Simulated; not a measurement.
## Run report: HfB, single-point calculation

HfB (R3m, 2 atoms in the cell), computed with DFT PBEsol, scalar-relativistic, plane waves, PAW, no spin polarisation.

The structure derives from an entry of the Crystallography Open Database. It belongs to a series of runs on one base structure; here: all B atoms moved -0.150 Å, as atom 2 along Cartesian [1 1 1]. Figures and captions count atoms from 1; the log counts them from 0 in places.

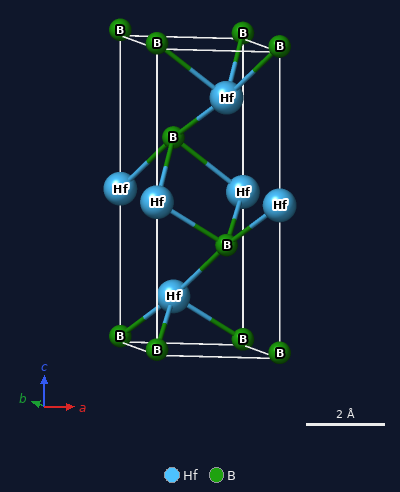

The structure (ball-and-stick view of the cell 3 times as large as that of the calculation, set on its symmetry axes, seen slightly off an axis). An atom can appear more than once, as a periodic image.

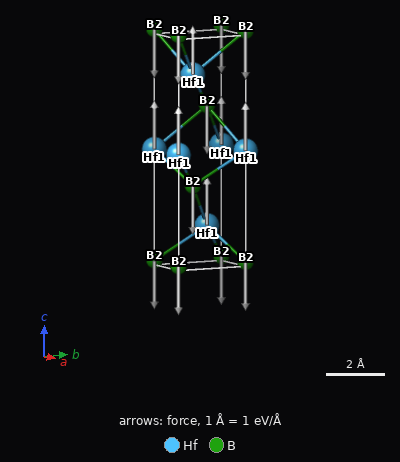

Forces on the atoms as white arrows (ball-and-stick view of the cell 3 times as large as that of the calculation, set on its symmetry axes, seen at an oblique angle; atoms are numbered from 1 in the order of the input). The largest act on B2 (1.71 eV/Å); Hf1 (1.71 eV/Å). The geometry is not a stationary point of this energy.

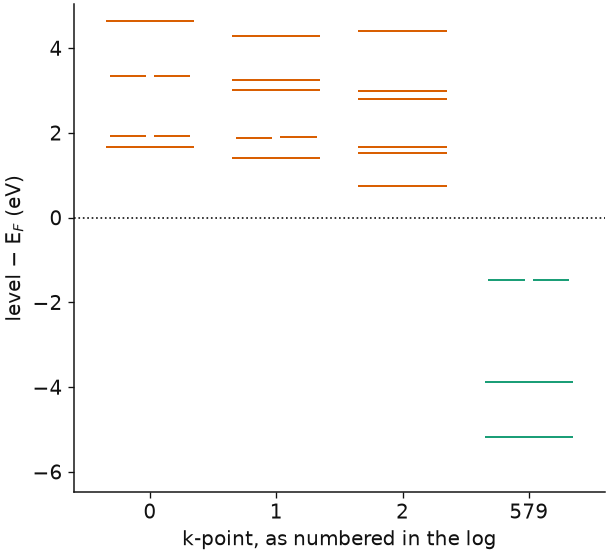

Kohn–Sham levels near the Fermi level (dotted) at the few k-points that the log prints; levels within 0.02 eV of each other stand side by side. The system is metallic on the full mesh.

The input and output of the run follow.

Input
```yaml
crystal:
  lattice:
    - [0.0, 2.31, 2.31]
    - [2.31, 0.0, 2.31]
    - [2.31, 2.31, 0.0]
  atoms:
    - { symbol: Hf, position: [0.5, 0.5, 0.5] }
    - { symbol: B, position: [-0.0187451386, -0.0187451386, -0.0187451386] }
basis:
  ecutwfc: 420
kpoints:
  mp_grid: { grid: [18, 18, 18] }
hamiltonian:
  xc: pbesol
scf:
  occupations: { method: gaussian, width: 0.15 }
output:
  forces: true
  stress: true
  eigenvalues: true
```

Command:
```bash
dft run input.yaml --threads 1 --pin off --max-ram 2560MiB --backend cpu --events-out ev --progress --plain --runs-dir out
```

The program's output
```
Engine: dft, aarch64-unknown-linux-gnu
Pseudopotentials: kind: paw
Pseudopotential: Hf, paw, valence charge 26, recommended cutoff 420 eV (normal), Hf.paw
Pseudopotential: B, paw, valence charge 3, recommended cutoff 420 eV (normal), B.paw
Functional definition: PBEsol
  exchange = pbesol_x
  correlation = pbesol_c
Crystal: 2 atoms, lattice volume = 24.653 Å³
Basis set: ecut = 420 eV, 531 PW (Γ), exchange–correlation on 48×48×48 points (8 copies of the dense FFT grid, shifted against one another)
Bands: 19, of which v1, the nominal top of the filled ones, is band 15 counted from 1 (14 counted from 0)
Symmetry: 6 space group operations
Space group: R3m (ITA 160), of the structure as read, at distance tolerance 2.9e-5 Å
k-points: 580 of 5832 (time reversal used)
Non-local potential: Hf, projectors of the file, l = 0: 3, l = 1: 2, l = 2: 2, l = 3: 3
Non-local potential: B, projectors of the file, l = 0: 2, l = 1: 2, l = 2: 1
PAW form: soft (Blöchl's): semilocal exchange-correlation on the pseudo side does not see the compensation charge
PAW frozen core: Hf, regenerated for the run's functional, and the local potential with it (the file was generated under x = pbe(κ = 0.804, μ = 0.2195149727645171), c = pbe(β = 0.06672455060314922))
PAW frozen core: B, regenerated for the run's functional, and the local potential with it (the file was generated under x = pbe(κ = 0.804, μ = 0.2195149727645171), c = pbe(β = 0.06672455060314922))
PAW one-centre angular grid: Hf, 590 points (default); XC on 64 Gauss nodes
PAW one-centre angular grid: B, 110 points (default); XC on 64 Gauss nodes
Initial density: superposition of atomic densities (neutral atoms: chi_scale 0, normalization atom), corrected by the library's trained network
Initial wavefunctions: pseudopotential atomic-orbital guess
Functional: x = pbesol(κ = 0.804, μ = 0.12345679012345678), c = pbesol(β = 0.046)
SCF iter   1: F=—  HF=-15751.256856 eV  |F-HF|=—  |Δ(HF+E_count)|=         —  Δρ=6.57e-3  dr2=1.33e-2  ethr=1.77e-3  ⟨swp⟩=4.9  Hψ=45889  notcnv=0
preconditioner: auto → Kerker (q_TF=auto, 2.803 Å⁻¹)  [metal: Δε(μ)=0.003 eV  Ē_g=18.085 eV  σ=0.150 eV  W_gap=0.01  n_scr=14 (ndim 8)  ℏωp=38.9 eV  f_vac=0.000  D(μ)=0.98/eV (n_scr^D=8)]
SCF iter   2: F=—  HF=-15751.253867 eV  |F-HF|=—  |Δ(HF+E_count)|=   2.99e-3  Δρ=3.63e-3  dr2=3.95e-3  ethr=4.60e-5  ⟨swp⟩=1.2  Hψ=15882  notcnv=0  defer=3
SCF iter   3: F=—  HF=-15751.252826 eV  |F-HF|=—  |Δ(HF+E_count)|=   1.04e-3  Δρ=5.18e-4  dr2=5.02e-5  ethr=1.36e-5  ⟨swp⟩=2.0  Hψ=13003  notcnv=0  defer=5
SCF iter   4: F=—  HF=-15751.252817 eV  |F-HF|=—  |Δ(HF+E_count)|=   9.31e-6  Δρ=4.05e-4  dr2=3.81e-5  ethr=1.73e-7  ⟨swp⟩=2.7  Hψ=21030  notcnv=0  defer=5
SCF iter   5: F=—  HF=-15751.252776 eV  |F-HF|=—  |Δ(HF+E_count)|=   4.10e-5  Δρ=9.91e-5  dr2=2.52e-6  ethr=1.31e-7  ⟨swp⟩=2.0  Hψ=19337  notcnv=0  defer=5
SCF iter   6: F=—  HF=-15751.252775 eV  |F-HF|=—  |Δ(HF+E_count)|=   7.91e-7  Δρ=3.34e-5  dr2=1.60e-7  ethr=8.67e-9  ⟨swp⟩=2.1  Hψ=19392  notcnv=0  defer=5
SCF iter   7: F=-15751.252775 eV  HF=-15751.252775 eV  |F-HF|=8.43e-9  |Δ(HF+E_count)|=   1.03e-8  Δρ=3.74e-6  dr2=2.08e-9  ethr=3.45e-10  ⟨swp⟩=6.3  Hψ=48544  notcnv=0
SCF 1 converged in 7 iterations: F = -15751.252775 eV  dr2 = 2.08e-9
  greatest PAW one-centre occupation: 0.998 electrons in one spin orbital (limit 2), on the Hf atom at site 0 (counted from 0), in its partial waves of l = 3
SCF converged after 7 iterations
Free energy (F): -15751.252775 eV
Harris-Foulkes:  -15751.252775 eV  (|F-HF|=8.43e-9)
Internal energy: -15751.241653 eV  (E = F + TS)
E sigma→0 (E₀):  -15751.247214 eV
Entropy (-TS):   -0.011122 eV (-5.561 meV/atom)
Fermi energy:    19.547335 eV
--- Per-component energies (eV) ---
  E_band       = 117.484860
  E_kinetic    = 479.262174
  E_local      = -5024.125607  (includes V_loc(G=0)·N_el)
  E_nonlocal   = -1224.040396
  E_hartree    = 2391.332481
  E_xc         = -332.637414
  E_vxc        = -307.941217  (∫ρ·V_xc dr)
  E_paw        = -6885.131857  (= ΣΔE_a)
  E_vpaw       = 1411.664218  (= ΣTr[D̂ρ^β])
  E_aug_tail   = -0.000004  (compensation charges beyond the density's cutoff)
  E_ewald      = -5157.166832
  E_core_change = 1.265803  (= ΣΔE_core)
  E_smearing   = -0.011122  (= −TS)
  E_closure    = 0.000000  (closes the sum)
  Σ components = -15751.252775   (vs F -15751.252775, Δ=0.00e0)
--- Forces (eV/Å), atoms counted from 1 ---
  atom   1  Hf    -0.98667925    -0.98667925    -0.98667925
  atom   2  B      0.98668466     0.98668466     0.98668466
  max |Σ_I F_I| component: 5.40e-6 eV/Å
--- Stress (GPa, compression-positive) ---
       25.064168      -1.072355      -1.072355
       -1.072355      25.064168      -1.072355
       -1.072355      -1.072355      25.064168
  P = ⅓ Tr σ = 25.0642 GPa (250.642 kbar)
--- Band table (eV; the first three rows and the last of 580) ---
  k-point 0: bands = ["-40.3285", "-8.8404", "-8.8404", "-8.8351", "9.6560", "9.6760", "9.6763", "9.6763", "9.7682", "9.7682", "9.7690", "10.0042", "21.2195", "21.4712", "21.4712", "22.8904", "22.8904", "24.1772", "24.6285"]
  k-point 1: bands = ["-40.3271", "-8.8638", "-8.8429", "-8.8378", "9.6607", "9.6759", "9.6776", "9.6782", "9.7662", "9.7669", "9.7684", "10.0914", "20.9430", "21.4321", "21.4386", "22.5497", "22.7992", "23.8284", "25.1864"]
  k-point 2: bands = ["-40.3231", "-8.9314", "-8.8499", "-8.8449", "9.6669", "9.6779", "9.6821", "9.6836", "9.7606", "9.7613", "9.7686", "10.3518", "20.3022", "21.0844", "21.2257", "22.3411", "22.5412", "23.9502", "26.2697"]
  k-point 579: bands = ["-40.2829", "-9.5640", "-8.9186", "-8.9186", "9.6456", "9.7034", "9.7034", "9.7294", "9.7505", "9.7505", "9.7717", "14.3711", "15.6689", "18.0782", "18.0782", "25.9747", "25.9747", "27.0930", "28.0851"]
```

Key numbers

```csv
quantity,value
outcome,converged
space group (tolerance 0.01 Å),R3m (160)
electrons treated,29
free energy,−15751.2528 eV
Fermi energy,19.547 eV
gap on the k-point mesh,none (metallic)
pressure,25.06 GPa
largest force (length of the vector),1.709 eV/Å
hardware,"1 thread of Arm Neoverse V1, 24 GiB of memory available, shared host"
wall time,25 s
peak memory,0.53 GiB
```

Remarks

Spin–orbit coupling is left out, which matters for Hf. The cell is under a pressure of 25 GPa at this level, so it is not at its equilibrium volume.
